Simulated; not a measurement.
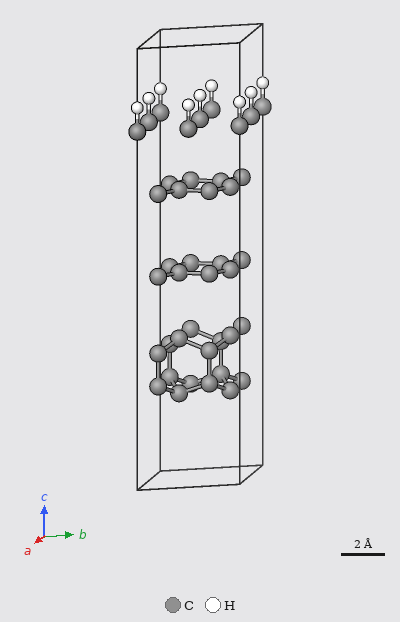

**Figure 1.** The input geometry (ball-and-stick view of the 2 × 2 repeat of the cell, with the vacuum cut short, seen slightly off an axis). An atom can appear more than once, as a periodic image. Near neighbours in the periodic cell (some may lie outside the picture): C has 3 C at 1.44 to 1.53 Å; C has 4 C at 1.53 to 1.56 Å; C has 1 H at 1.13 Å; H has 1 C at 1.13 Å.

Single-point calculation, with input and output: C9H

- system: C9H (slab, 10 atoms in the cell)
- method: DFT, PBEsol, plane waves, PAW, spin-polarised

The structure derives from an entry of the Crystallography Open Database. Some settings of this run were made unusual or wrong on purpose.

### The input
```yaml
crystal:
  lattice:
    - [2.4988149563, 0.0, 0.0]
    - [-1.2494074781, 2.1640372315, 0.0]
    - [0.0, 0.0, 26.863868273]
  atoms:
    - { symbol: C, position: [0.3333333333, 0.6666666667, 0.316410128] }
    - { symbol: C, position: [0.6666666667, 0.3333333333, 0.3358643168] }
    - { symbol: C, position: [0.6666666667, 0.3333333333, 0.3938531014] }
    - { symbol: C, position: [0.3333333333, 0.6666666667, 0.4133072902] }
    - { symbol: C, position: [0.3333333333, 0.6666666667, 0.5294023475] }
    - { symbol: C, position: [0.6666666667, 0.3333333333, 0.5295631879] }
    - { symbol: C, position: [0.6666666667, 0.3333333333, 0.675431201] }
    - { symbol: C, position: [0.3333333333, 0.6666666667, 0.6754365827] }
    - { symbol: C, position: [0.0, 0.0, 0.7925342997], spin: 1.0 }
    - { symbol: H, position: [0.0, 0.0, 0.8345704006] }
basis:
  ecutwfc: 420
kpoints:
  mp_grid: { grid: [12, 12, 1] }
hamiltonian:
  xc: pbesol
scf:
  occupations: { method: fermi_dirac, width: 1.0 }
  max_iter: 75
output:
  forces: true
  eigenvalues: true
magnetization:
  spin_polarized: true
efield:
  axis: 3
  dipole_correction: true
  ramp_width: 0.04
```

Hardware: 2 threads of Intel Xeon (Emerald Rapids), 192 GiB of memory available, shared host.

Launched with:
```bash
dft run input.yaml --threads 2 --pin off --max-ram 5120MiB --backend cpu --events-out ev --progress --plain --runs-dir out
```

### The program's output
```
band count auto-derived: 44 (N_el = 37.0; filled up to band 19; 29 by the electrons, moments and atoms)
Engine: dft, x86_64-unknown-linux-gnu
Pseudopotentials: kind: paw
Pseudopotential: C, paw, valence charge 4, recommended cutoff 420 eV (normal), C.paw
Pseudopotential: H, paw, valence charge 1, recommended cutoff 420 eV (normal), H.paw
Functional definition: PBEsol
  exchange = pbesol_x
  correlation = pbesol_c
Crystal: 10 atoms, lattice volume = 145.267 Å³
Basis set: ecut = 420 eV, 2807 PW (Γ), exchange–correlation on 36×36×360 points (8 copies of the dense FFT grid, shifted against one another)
Bands: 44, of which v1, the nominal top of the filled ones, is band 19 counted from 1 (18 counted from 0)
Symmetry: 6 space group operations
k-points: 19 of 144 (time reversal used)
Non-local potential: C, projectors of the file, l = 0: 2, l = 1: 2, l = 2: 1
Non-local potential: H, projectors of the file, l = 0: 2, l = 1: 1
PAW form: soft (Blöchl's): semilocal exchange-correlation on the pseudo side does not see the compensation charge
PAW frozen core: C, regenerated for the run's functional, and the local potential with it (the file was generated under x = pbe(κ = 0.804, μ = 0.2195149727645171), c = pbe(β = 0.06672455060314922))
PAW one-centre angular grid: C, 110 points (default); XC on 64 Gauss nodes
PAW one-centre angular grid: H, 110 points (default); XC on 64 Gauss nodes
Starting moments: Σ|m| = 1 μB on 1 of 10 sites
Initial wavefunctions: pseudopotential atomic-orbital guess
Functional: x = pbesol(κ = 0.804, μ = 0.12345679012345678), c = pbesol(β = 0.046)
SCF iter   1: F=—  HF=-2233.114379 eV  |F-HF|=—  |Δ(HF+E_count)|=         —  Δρ=4.41e-2 (↑4.41e-2 ↓4.23e-2)  dr2=2.06e1  dr2_m=1.21e-1  M=0.385 μB ∫|m|=0.393 μB  β_m=0.30  ethr=3.10e-3  p=0.000 e·Å  D=2.54e-6 V/Å  ΔV_dip=-0.00 eV  dr2_dipole=1.11e1  V_vac-E_F(+/−)=7.96/7.96 eV  ⟨swp⟩=7.2  Hψ=8328  notcnv=0
efield: sawtooth ramp at fractional position 0.0555 (placed from the atoms, in the widest stretch of the axis that holds none; the zero of the levels goes with the place), width 0.0400; the density the first Hamiltonian is built on has a dipole p = 0.000 e·Å; the dipole correction subtracts the counter field D = 2.54e-6 V/Å, which shifts the + side's vacuum level by -0.00 eV against the − side's; the planar-averaged density in the ramp window peaks in size at 2.1e-6 e/Å³
preconditioner: auto → LDOS  [metal: Δε(μ)=0.007 eV  Ē_g=18.621 eV  σ=1.000 eV  W_gap=0.00  n_scr=18 (ndim 8)  ℏωp=18.7 eV  f_vac=0.373  D(μ)=1.89/eV (n_scr^D=12)]
spin=Collinear: LDOS preconditioning applied to the charge; magnetization (m = ρ↑ − ρ↓) channel mixes plain (no charge-response kernel on spin).
SCF iter   2: F=—  HF=-2231.315829 eV  |F-HF|=—  |Δ(HF+E_count)|=    1.80e0  Δρ=2.93e-2 (↑2.93e-2 ↓2.79e-2)  dr2=8.93e0  dr2_m=8.14e-2  M=0.314 μB ∫|m|=0.322 μB  β_m=0.30  ethr=3.10e-3  p=0.027 e·Å  D=3.33e-2 V/Å  ΔV_dip=-0.90 eV  dr2_dipole=4.84e0  V_vac-E_F(+/−)=6.57/7.47 eV  ⟨swp⟩=2.7  Hψ=2761  notcnv=0  κ⁻¹=1.0e0(r=1)
SCF iter   3: F=—  HF=-2230.150794 eV  |F-HF|=—  |Δ(HF+E_count)|=    1.17e0  Δρ=8.28e-3 (↑8.28e-3 ↓7.62e-3)  dr2=1.08e-1  dr2_m=5.38e-2  M=0.251 μB ∫|m|=0.264 μB  β_m=0.30  ethr=3.10e-3  p=0.073 e·Å  D=9.16e-2 V/Å  ΔV_dip=-2.46 eV  dr2_dipole=3.87e-3  V_vac-E_F(+/−)=3.92/6.38 eV  ⟨swp⟩=2.3  Hψ=3995  notcnv=0  κ⁻¹=6.5e-4(r=2)
SCF iter   4: F=—  HF=-2230.173989 eV  |F-HF|=—  |Δ(HF+E_count)|=   2.32e-2  Δρ=5.91e-3 (↑5.91e-3 ↓5.48e-3)  dr2=3.91e-2  dr2_m=3.65e-2  M=0.209 μB ∫|m|=0.219 μB  β_m=0.30  ethr=2.92e-4  p=0.060 e·Å  D=7.45e-2 V/Å  ΔV_dip=-2.00 eV  dr2_dipole=4.57e-3  V_vac-E_F(+/−)=4.31/6.32 eV  ⟨swp⟩=1.8  Hψ=2643  notcnv=0  κ⁻¹=4.3e-4(r=3)
SCF iter   5: F=—  HF=-2230.197449 eV  |F-HF|=—  |Δ(HF+E_count)|=   2.35e-2  Δρ=4.42e-3 (↑4.39e-3 ↓4.42e-3)  dr2=5.38e-3  dr2_m=2.51e-2  M=0.174 μB ∫|m|=0.183 μB  β_m=0.30  ethr=1.06e-4  p=0.052 e·Å  D=6.47e-2 V/Å  ΔV_dip=-1.74 eV  dr2_dipole=7.02e-5  V_vac-E_F(+/−)=4.43/6.17 eV  ⟨swp⟩=1.2  Hψ=1687  notcnv=0  κ⁻¹=8.0e-5(r=4)
SCF iter   6: F=—  HF=-2230.210166 eV  |F-HF|=—  |Δ(HF+E_count)|=   1.27e-2  Δρ=3.65e-3 (↑3.59e-3 ↓3.65e-3)  dr2=2.80e-4  dr2_m=1.74e-2  M=0.145 μB ∫|m|=0.152 μB  β_m=0.30  ethr=1.45e-5  p=0.045 e·Å  D=5.66e-2 V/Å  ΔV_dip=-1.52 eV  dr2_dipole=9.05e-6  V_vac-E_F(+/−)=4.58/6.11 eV  ⟨swp⟩=2.1  Hψ=2403  notcnv=0  κ⁻¹=5.8e-6(r=5)
SCF iter   7: F=—  HF=-2230.218683 eV  |F-HF|=—  |Δ(HF+E_count)|=   8.52e-3  Δρ=3.04e-3 (↑2.99e-3 ↓3.04e-3)  dr2=1.30e-4  dr2_m=1.21e-2  M=0.121 μB ∫|m|=0.127 μB  β_m=0.30  ethr=7.58e-7  p=0.045 e·Å  D=5.55e-2 V/Å  ΔV_dip=-1.49 eV  dr2_dipole=3.49e-5  V_vac-E_F(+/−)=4.60/6.10 eV  ⟨swp⟩=2.6  Hψ=2781  notcnv=0  κ⁻¹=2.7e-6(r=6)
SCF iter   8: F=—  HF=-2230.224529 eV  |F-HF|=—  |Δ(HF+E_count)|=   5.85e-3  Δρ=2.53e-3 (↑2.52e-3 ↓2.53e-3)  dr2=5.01e-5  dr2_m=8.48e-3  M=0.101 μB ∫|m|=0.106 μB  β_m=0.30  ethr=3.51e-7  p=0.044 e·Å  D=5.44e-2 V/Å  ΔV_dip=-1.46 eV  dr2_dipole=3.65e-6  V_vac-E_F(+/−)=4.62/6.09 eV  ⟨swp⟩=2.7  Hψ=2913  notcnv=0  κ⁻¹=2.5e-7(r=7)
SCF iter   9: F=—  HF=-2230.228525 eV  |F-HF|=—  |Δ(HF+E_count)|=   4.00e-3  Δρ=2.12e-3 (↑2.11e-3 ↓2.12e-3)  dr2=1.32e-5  dr2_m=5.94e-3  M=0.084 μB ∫|m|=0.089 μB  β_m=0.52  ethr=1.35e-7  p=0.043 e·Å  D=5.33e-2 V/Å  ΔV_dip=-1.43 eV  dr2_dipole=9.09e-6  V_vac-E_F(+/−)=4.63/6.07 eV  ⟨swp⟩=3.1  Hψ=3321  notcnv=0
Mixer restart at iter 9: flushing history
spin-set hold released at iteration 9 (site moments contracting): the magnetisation degrees of freedom join the quasi-Newton model from the next iteration; the mixer history was flushed
SCF iter  10: F=—  HF=-2230.232923 eV  |F-HF|=—  |Δ(HF+E_count)|=   4.40e-3  Δρ=1.53e-3 (↑1.50e-3 ↓1.53e-3)  dr2=4.19e-5  dr2_m=3.05e-3  M=0.060 μB ∫|m|=0.064 μB  β_m=0.65  ethr=3.57e-8  p=0.043 e·Å  D=5.32e-2 V/Å  ΔV_dip=-1.43 eV  dr2_dipole=3.49e-5  V_vac-E_F(+/−)=4.63/6.07 eV  ⟨swp⟩=3.0  Hψ=3707  notcnv=0
density mixer auto → msr1: a metal under ldos (density of states about μ 0.73 of a free-electron gas's, 18 screened modes)
SCF iter  11: F=—  HF=-2230.237564 eV  |F-HF|=—  |Δ(HF+E_count)|=   4.64e-3  Δρ=1.27e-4 (↑1.27e-4 ↓1.16e-4)  dr2=1.02e-6  dr2_m=1.97e-5  M=0.002 μB ∫|m|=0.003 μB  β_m=0.82  ethr=3.57e-8  p=0.042 e·Å  D=5.29e-2 V/Å  ΔV_dip=-1.42 eV  dr2_dipole=3.66e-7  V_vac-E_F(+/−)=4.64/6.07 eV  ⟨swp⟩=4.0  Hψ=4063  notcnv=0
SCF iter  12: F=—  HF=-2230.237638 eV  |F-HF|=—  |Δ(HF+E_count)|=   7.44e-5  Δρ=3.42e-5 (↑2.67e-5 ↓3.42e-5)  dr2=1.72e-7  dr2_m=1.21e-6  M=-0.000 μB ∫|m|=0.001 μB  β_m=0.91  ethr=2.74e-9  p=0.042 e·Å  D=5.28e-2 V/Å  ΔV_dip=-1.42 eV  dr2_dipole=6.15e-9  V_vac-E_F(+/−)=4.64/6.07 eV  ⟨swp⟩=4.1  Hψ=3906  notcnv=0
SCF iter  13: F=—  HF=-2230.237641 eV  |F-HF|=—  |Δ(HF+E_count)|=   2.84e-6  Δρ=7.95e-6 (↑7.95e-6 ↓3.80e-6)  dr2=8.75e-8  dr2_m=4.10e-8  M=-0.000 μB ∫|m|=0.000 μB  β_m=0.93  ethr=2.70e-10  p=0.042 e·Å  D=5.28e-2 V/Å  ΔV_dip=-1.42 eV  dr2_dipole=3.66e-8  V_vac-E_F(+/−)=4.64/6.07 eV  ⟨swp⟩=14.9  Hψ=9869  notcnv=0
SCF iter  14: F=—  HF=-2230.237641 eV  |F-HF|=—  |Δ(HF+E_count)|=   2.43e-8  Δρ=3.14e-6 (↑1.46e-6 ↓3.14e-6)  dr2=1.42e-8  dr2_m=6.05e-9  M=-0.000 μB ∫|m|=0.000 μB  β_m=0.96  ethr=2.37e-10  p=0.042 e·Å  D=5.28e-2 V/Å  ΔV_dip=-1.42 eV  dr2_dipole=2.06e-9  V_vac-E_F(+/−)=4.64/6.07 eV  ⟨swp⟩=6.9  Hψ=6417  notcnv=0
SCF iter  15: F=—  HF=-2230.237641 eV  |F-HF|=—  |Δ(HF+E_count)|=   2.23e-9  Δρ=4.11e-7 (↑3.08e-7 ↓4.11e-7)  dr2=9.78e-10  dr2_m=7.63e-11  M=0.000 μB ∫|m|=0.000 μB  β_m=0.87  ethr=3.85e-11  p=0.042 e·Å  D=5.28e-2 V/Å  ΔV_dip=-1.42 eV  dr2_dipole=6.34e-11  V_vac-E_F(+/−)=4.64/6.07 eV  ⟨swp⟩=5.8  Hψ=5325  notcnv=0
SCF iter  16: F=-2230.237641 eV  HF=-2230.237641 eV  |F-HF|=3.87e-11  |Δ(HF+E_count)|=  3.92e-10  Δρ=1.19e-7 (↑1.19e-7 ↓9.55e-8)  dr2=1.81e-11  dr2_m=1.34e-11  M=0.000 μB ∫|m|=0.000 μB  ethr=2.64e-12  p=0.042 e·Å  D=5.28e-2 V/Å  ΔV_dip=-1.42 eV  dr2_dipole=1.21e-13  V_vac-E_F(+/−)=4.64/6.07 eV  ⟨swp⟩=3.9  Hψ=4242  notcnv=0
WARN: efield: at this solve's end the planar-averaged density reaches 1.70e-4 e/Å³ inside the ramp window [0.0183, 0.1327] (bound 1e-5 e/Å³); the window's nearer edge stands 4.93 Å from this solve's nearest atom along the axis. Its work functions, free energy, forces, stress, dipole, levels and responses can be off, and this figure does not tell by how much. The cell may have no vacuum along `efield.axis`. A short vacuum, a low `basis.ecutwfc` or `basis.ecutrho_ratio` and negative occupations (`scf.occupations.method`) can put density there. See the manual's quickstart, § The vacuum guard
SCF 1 converged in 16 iterations: F = -2230.237641 eV  dr2 = 1.81e-11
  greatest PAW one-centre occupation: 0.703 electrons in one spin orbital (limit 2), on the C atom at site 8 (counted from 0), in its partial waves of l = 0
```

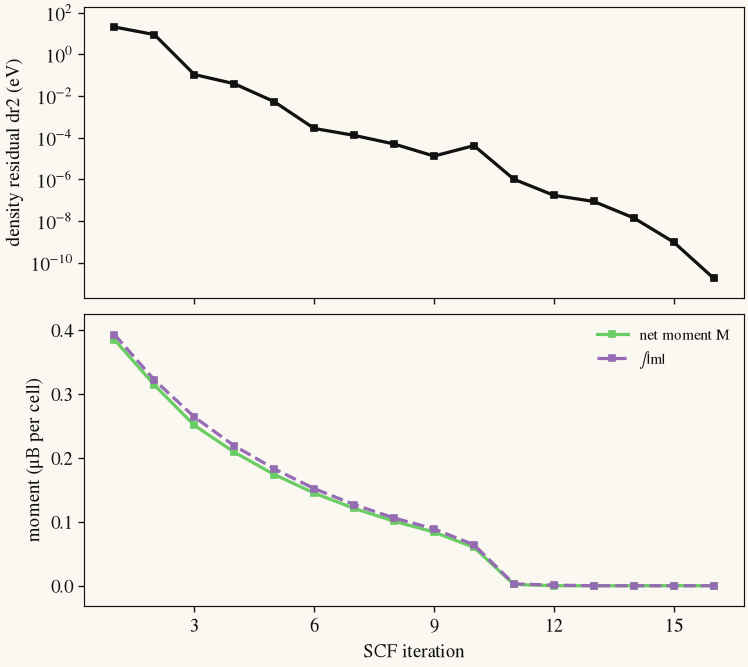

**Figure 2.** Convergence of the self-consistent field: density residual dr2 and magnetic moment against the SCF iteration. The residual comes down, with one marked jump up, by a factor of about 3, at step 10. The net moment goes from 0.4 to 0.0 μB per cell, and ∫|m| falls to zero.

```
WARN: the starting moments were not kept: the SCF closed with an absolute magnetisation of 3.2e-6 μB, where they sum to 1 μB in size (1 site). That is at most 0.1 of that sum. Measured as dr2_m measures the in/out step, that magnetisation stands 3.2e-12 eV from none, at or under the dr2_threshold of 1.0e-7 eV: it is no larger than a step whose dr2_m would equal this threshold. The system may hold no moment; this SCF shows only that its start led to no more than that. To try another start: raise the starting moments (crystal.atoms[].spin, magnetization.per_species, magnetization.initial_magnetization, or on a non-collinear deck that types none of these the spinor_matrix: blocks that start its atoms; where the total moment is fixed, keep their sum and leave initial_magnetization as it is; typed ones take the place of any that the run laid by itself, positive ones on a crystal's lanthanoids without a Hubbard term where scf.initial_density.shell_occupations: [] is typed) or, if the notice of its spin-set hold's release reads "site moments contracting" or "site moments show no strong build", lengthen the hold (scf.mixing.spin_hold: { on: { confirm: 4 } }). Each may lead to a state that holds a moment. A second SCF, from the converged charge density, with the starting moments and any scf.initial_density.shell_occupations laid on it anew, would have followed, and was not run: the deck does not ask for one (magnetization.retry_lost_moments is false, the default). To let it run, set magnetization.retry_lost_moments: true and run the deck again, where that key's refused combinations let it; where memory then withholds it, that run's warning says so.
SCF converged after 16 iterations
Magnetization: 0.0000 μB (18.5000 up, 18.5000 down)
Absolute magnetization: 0.0000 μB (∫|ρ↑−ρ↓|, with the PAW one-centre terms)
Spin contamination: 0.0000 ħ² per cell (⟨S²⟩ above its minimum at these occupations)
Per-site moments (μB) at R_I (Å): [(-1.973672660484648e-8, 0.6329536514800193), (4.227987619458814e-9, 0.6329536514800193), (1.1209352060321319e-9, 0.6329536514800195), (-8.169126410981675e-9, 0.6329536514800195), (8.859159332744262e-10, 0.5951129076539142), (-2.2336912912397233e-10, 0.5951129076539142), (-2.593292130943462e-9, 0.5951102416523014), (-3.2903216416083015e-9, 0.5951102416523014), (2.307266959860654e-7, 0.46581656438135566), (2.599087762085257e-7, 0.46581656438135566)]
Free energy (F): -2230.237641 eV
Harris-Foulkes:  -2230.237641 eV  (|F-HF|=3.87e-11)
Internal energy: -2223.707068 eV  (E = F + TS)
E sigma→0 (E₀):  -2226.972355 eV
Entropy (-TS):   -6.530573 eV (-653.057 meV/atom)
Fermi energy:    1.414026 eV
Dipole field:    D = 0.052825 V/Å  (p = 0.042407 e·Å, saw-weighted, corrected)
Work function:   Φ+ = 4.6369 eV (in doubt: plateau slope 4.3e-2 eV/Å)   Φ− = 6.0653 eV (in doubt: plateau slope 1.5e-2 eV/Å)
Levels:          The Fermi level and band energies are counted from a zero that moves with the ramp; work functions are not
Vacuum region:   at the solve's end the planar-averaged density reaches 1.70e-4 e/Å³ inside the ramp window [0.0183, 0.1327] (bound 1e-5 e/Å³)
--- Per-component energies (eV) ---
  E_band       = -247.324704
  E_kinetic    = 805.372115
  E_local      = -20925.555712  (includes V_loc(G=0)·N_el)
  E_nonlocal   = 245.446112
  E_hartree    = 10108.629279
  E_xc         = -429.731983
  E_vxc        = -534.213333  (∫ρ·V_xc dr)
  E_paw        = -855.868044  (= ΣΔE_a)
  E_vpaw       = -58.204097  (= ΣTr[D̂ρ^β])
  E_aug_tail   = -0.001191  (compensation charges beyond the density's cutoff)
  E_efield     = 0.001120  (sawtooth field / dipole correction)
  E_vefield    = 2.572691  (∫n·V_field dr)
  E_ewald      = 8827.811330
  E_core_change = 0.189905  (= ΣΔE_core)
  E_smearing   = -6.530573  (= −TS)
  E_closure    = -0.000000  (closes the sum)
  Σ components = -2230.237641   (vs F -2230.237641, Δ=0.00e0)
--- Forces (eV/Å), atoms counted from 1 ---
  atom   1  C      0.00000000    -0.00000000     2.89901715
  atom   2  C      0.00000000     0.00000000    -4.30619748
  atom   3  C      0.00000000     0.00000000     4.19040059
  atom   4  C     -0.00000000    -0.00000000    -2.78837140
  atom   5  C     -0.00000000    -0.00000000    -0.00579226
  atom   6  C      0.00000000     0.00000000     0.01526746
  atom   7  C      0.00000000     0.00000000     0.01147481
  atom   8  C     -0.00000000    -0.00000000     0.00725650
  atom   9  C      0.00000000    -0.00000000     0.01999981
  atom  10  H     -0.00000000    -0.00000000    -0.04370968
  max |Σ_I F_I| component: 6.55e-4 eV/Å
--- Band table (eV; the first three rows and the last of 38) ---
  k-point 0 ↑: bands = ["-19.1754", "-17.6719", "-17.5293", "-15.9295", "-11.4903", "-8.7115", "-6.0360", "-5.6154", "-3.1603", "-1.5390", "-1.5390", "-1.5375", "-1.4207", "-1.4207", "-0.7011", "-0.7011", "1.0072", "1.0072", "2.7234", "4.3954", "5.8605", "6.3902", "6.8550", "6.8550", "7.1124", "7.9801", "7.9801", "8.2342", "9.5301", "9.5301", "9.6580", "9.6580", "9.6616", "10.2257", "10.2659", "10.2659", "11.2159", "11.7650", "12.4491", "12.6000", "12.9127", "13.1539", "13.2616", "13.3401"]
  k-point 1 ↑: bands = ["-19.0035", "-17.5118", "-17.3694", "-15.7666", "-11.3301", "-8.5585", "-5.8458", "-5.4283", "-3.0181", "-2.1798", "-2.0603", "-1.8661", "-1.7474", "-1.5620", "-1.4060", "-1.0451", "0.3092", "0.6790", "2.7789", "4.5956", "6.0753", "6.2806", "6.5861", "6.7077", "7.3082", "7.9536", "8.4638", "8.4742", "9.5737", "9.6934", "9.8722", "10.1983", "10.3253", "10.3257", "10.5354", "10.8022", "11.4490", "11.9215", "12.0613", "12.0826", "13.1185", "13.3248", "13.5352", "13.6491"]
  k-point 2 ↑: bands = ["-18.4898", "-17.0330", "-16.8915", "-15.2794", "-10.8581", "-8.1179", "-5.2817", "-4.8741", "-3.7885", "-3.6660", "-3.5304", "-2.6332", "-2.6095", "-2.5137", "-1.8380", "-1.6540", "-0.7412", "-0.0824", "2.7185", "4.7920", "5.2476", "6.3263", "6.7168", "7.1046", "7.6648", "8.0692", "9.0696", "9.4781", "9.6028", "9.6312", "10.0544", "10.4632", "10.6248", "10.7009", "11.1094", "11.9670", "12.0459", "12.0948", "12.1361", "12.8397", "13.5979", "13.8068", "14.5169", "14.6590"]
  k-point 18 ↓: bands = ["-12.4851", "-11.5021", "-10.9298", "-10.9257", "-10.7967", "-10.7966", "-9.1201", "-9.0723", "-8.8312", "-8.7003", "-8.6278", "-7.1592", "-6.3903", "-4.1655", "0.1287", "0.1289", "0.2281", "0.7142", "1.4476", "1.4597", "1.7639", "1.7852", "2.5576", "7.2867", "10.4293", "11.1428", "11.7127", "12.3684", "12.7896", "12.7903", "13.8262", "13.9225", "13.9826", "14.0904", "14.8838", "15.0522", "15.3403", "15.9069", "16.1458", "16.1760", "16.1800", "16.1825", "16.4023", "16.7254"]
```

### Outcome

| quantity | value |
| --- | --- |
| outcome | converged |
| electrons treated | 37 |
| free energy | −2230.2376 eV |
| Fermi energy | 1.414 eV |
| gap on the k-point mesh | none (metallic) |
| net moment of the cell | 0.00 μB |
| integrated absolute moment | 0.00 μB |
| largest force (length of the vector) | 4.306 eV/Å |
| wall time | 12 s (CPU time 23 s) |
| peak memory | 0.52 GiB |

The input was spoiled on purpose: a smearing of electronvolts (`scf.occupations`). So wide a smearing fills empty bands and washes out gaps and moments. The run converged all the same; its numbers are those of the faulty input and shouldn't be used. The program warns: some starting moments were not kept; the density in the vacuum is higher than it should be, so vacuum levels may be off.
